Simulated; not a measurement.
# Single-point calculation, with input and output: EuGdAl₅Ag₅ (part 1 of 3)

System: EuGdAl₅Ag₅ (24 atoms in the cell).
Method: DFT PBE, scalar-relativistic, plane waves, PAW, spin-polarised.

The structure derives from a Materials Project entry. It belongs to a series of runs on one base structure; here: search for the state of the open shells. Figures and captions count atoms from 1; the log counts them from 0 in places.

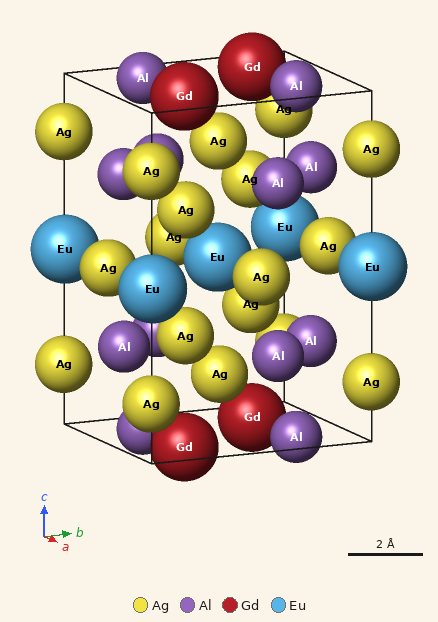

Fig. 1: The input geometry (spheres-only view of the cell of the calculation, seen slightly off an axis). An atom can appear more than once, as a periodic image.

### Input
```yaml
crystal:
  lattice:
    - [-4.4499089859, 5.5011263861, 0.0]
    - [-4.4499089859, -5.5011263861, 0.0]
    - [0.0, 0.0, 9.7111144504]
  atoms:
    - { symbol: Ag, position: [0.7528864507, 0.2511723452, 0.3214136281] }
    - { symbol: Ag, position: [0.2496396175, 0.7486556947, 0.3216645985] }
    - { symbol: Ag, position: [0.5007410244, 0.5014454661, 0.8319908769] }
    - { symbol: Ag, position: [0.0011998752, -0.0020931773, 0.8343024668] }
    - { symbol: Ag, position: [0.5046713856, 0.5050825735, 0.1675316915] }
    - { symbol: Ag, position: [0.0003023546, -0.0025888684, 0.1706499022] }
    - { symbol: Ag, position: [0.7510023074, 0.2539697186, 0.6794057972] }
    - { symbol: Ag, position: [0.2454983024, 0.7463288887, 0.6790234396] }
    - { symbol: Ag, position: [0.4960603373, 0.0031888464, 0.5009188535] }
    - { symbol: Ag, position: [-0.000141118, 0.4984245575, 0.5010048115] }
    - { symbol: Al, position: [0.2571341496, 0.2544441555, -0.0002858882] }
    - { symbol: Al, position: [0.7531205996, 0.7547240875, 0.0008424907] }
    - { symbol: Al, position: [0.6257645608, 0.8714097679, 0.252169061] }
    - { symbol: Al, position: [0.1276111016, 0.3733579389, 0.2557435419] }
    - { symbol: Al, position: [0.3704307505, 0.1225070057, 0.7468681434] }
    - { symbol: Al, position: [0.8728841901, 0.6238674821, 0.7458677558] }
    - { symbol: Al, position: [0.3729530399, 0.1238481192, 0.2550607913] }
    - { symbol: Al, position: [0.8707564365, 0.6254952023, 0.2528866494] }
    - { symbol: Al, position: [0.6212764606, 0.8743834124, 0.7472981698] }
    - { symbol: Al, position: [0.1302208519, 0.372315468, 0.7455358871] }
    - { symbol: Gd, position: [0.7493212592, 0.2478947694, 0.0033896602], spin: 7.0 }
    - { symbol: Gd, position: [0.2550590738, 0.752057086, -0.0001961099], spin: 7.0 }
    - { symbol: Eu, position: [0.4984057978, 0.5000335389, 0.5005387026], spin: 6.0 }
    - { symbol: Eu, position: [0.0010973907, 0.0041491344, 0.498613012], spin: 6.0 }
basis:
  ecutwfc: 420
kpoints:
  mp_grid: { grid: [1, 1, 1], shift: [0.0, 0.0, 0.0] }
hamiltonian:
  xc: pbe
scf:
  occupations: { method: gaussian, width: 0.05 }
output:
  forces: true
  stress: true
  eigenvalues: true
  populations: true
  hubbard: { sites: [{ species: Eu, l: f }, { species: Gd, l: f }] }
magnetization:
  spin_polarized: true
```

Machine: 8 threads of Arm Neoverse V2, 24 GiB of memory available, shared host.

Command:
```bash
dft run input.yaml --threads 8 --pin off --max-ram 14336MiB --backend cpu --events-out ev --progress --plain --runs-dir out
```

### The program's output
```
Warning: where an SCF of this run starts from atoms to list the orders of its open shells, Eu (sites 22, 23, from 0) starts with 6.32 μB on its 4f shell, in the place of the 6.00 μB that the deck gives it: an open f shell starts with all that it can hold by Hund's first rule. To start from spheres of the given moment, type scf.initial_density.shell_occupations: []
Gd: projections on atomic orbitals take those of the free atom [Kr 4d10] 4f7 5s2 5p6 5d1 6s2, of charge +0.00 (hamiltonian.pseudopotentials.projection_atoms); the dataset's partial waves leave at most 2.5e-4 of an orbital's norm unspanned inside its sphere
Eu: projections on atomic orbitals take those of the free atom [Kr 4d10] 4f7 5s2 5p6 5d0 6s2, of charge +0.00 (hamiltonian.pseudopotentials.projection_atoms); the dataset's partial waves leave at most 1.0e-3 of an orbital's norm unspanned inside its sphere
Engine: dft, aarch64-unknown-linux-gnu
Pseudopotentials: kind: paw
Pseudopotential: Ag, paw, valence charge 19, recommended cutoff 420 eV (normal), Ag.paw
Pseudopotential: Al, paw, valence charge 3, recommended cutoff 420 eV (normal), Al.paw
Pseudopotential: Gd, paw, valence charge 18, recommended cutoff 420 eV (normal), Gd.paw
Pseudopotential: Eu, paw, valence charge 17, recommended cutoff 420 eV (normal), Eu.paw
Functional definition: PBE
  parameter kappa = 0.804
  parameter beta = 0.06672455060314922
  exchange = pbe_x(kappa = kappa, mu = beta*pi^2/3)
  correlation = pbe_c(beta = beta)
Crystal: 24 atoms, lattice volume = 475.447 Å³
Basis set: ecut = 420 eV, 9237 PW (Γ), exchange–correlation on 96×96×144 points (8 copies of the dense FFT grid, shifted against one another)
Bands: 190, of which v1, the nominal top of the filled ones, is band 145 counted from 1 (144 counted from 0)
Symmetry: 1 space group operations
Space group: P1 (ITA 1), of the structure as read, at distance tolerance 7.8e-5 Å
Magnetic group: BNS 1.1 (UNI 1), of the structure as read, at distance tolerance 7.8e-5 Å
k-points: 1
Non-local potential: Ag, projectors of the file, l = 0: 3, l = 1: 2, l = 2: 2, l = 3: 1
Non-local potential: Al, projectors of the file, l = 0: 2, l = 1: 2, l = 2: 1
Non-local potential: Gd, projectors of the file, l = 0: 3, l = 1: 2, l = 2: 2, l = 3: 3
Non-local potential: Eu, projectors of the file, l = 0: 3, l = 1: 2, l = 2: 2, l = 3: 3
PAW form: soft (Blöchl's): semilocal exchange-correlation on the pseudo side does not see the compensation charge
PAW one-centre angular grid: Ag, 590 points (default); XC on 64 Gauss nodes
PAW one-centre angular grid: Al, 110 points (default); XC on 64 Gauss nodes
PAW one-centre angular grid: Gd, 590 points (default); XC on 64 Gauss nodes
PAW one-centre angular grid: Eu, 590 points (default); XC on 64 Gauss nodes
Initial density: superposition of atomic densities (chi_scale 0.1, normalization cell, long waves kept (reshape's long-wave potential 0.27 eV rms))
Starting moments: Σ|m| = 26 μB on 4 of 24 sites
Initial wavefunctions: pseudopotential atomic-orbital guess
Functional: x = pbe(κ = 0.804, μ = 0.2195149727645171), c = pbe(β = 0.06672455060314922)
```

Timing: the PBE single point behind this (24 atoms in its input) took 12 s on 8 threads of Arm Neoverse V2. The machine was shared, and the program was a development build.
